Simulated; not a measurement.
# B on the Al site in AlCuCl₄: how the atoms around it move

B on the Al site in AlCuCl₄, a crystal with space group P4̄2c: neutral, in a supercell of 48 atoms. The atoms were relaxed with PBEsol.

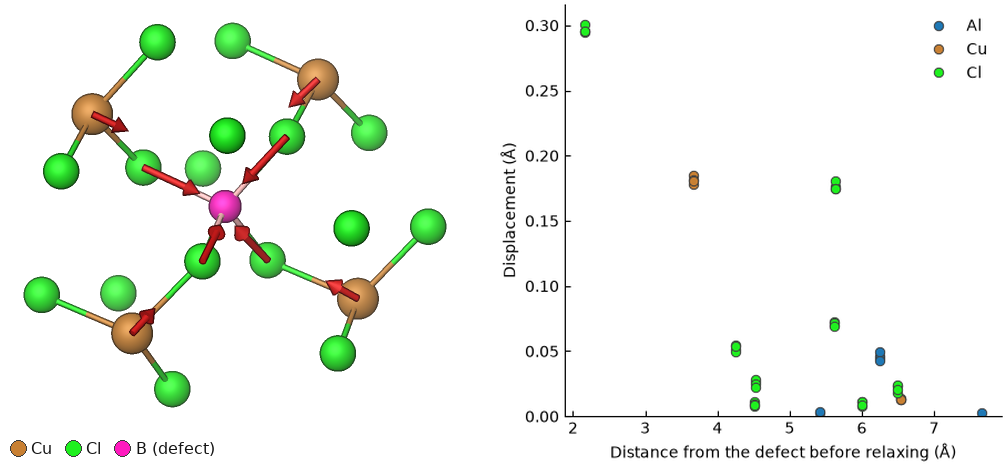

Left: the surroundings of the defect before relaxing, with arrows 5 times as long as the displacements. Right: how far each other atom moves.

The nearest neighbours of the B atom are four Cl. Their distance from it shrinks from 2.16 to 1.86 Å on average. The largest displacement of another atom is 0.30 Å; beyond 5.4 Å, half the shortest distance between a defect and its periodic image, no atom moves by more than 0.19 Å.

The run (relaxation of atoms, PBEsol, Al7Cu8BCl32, 48 atoms, k-mesh 1×1×1, cutoff 420 eV) took 75 s on 4 threads of Arm Neoverse V2, shared host.
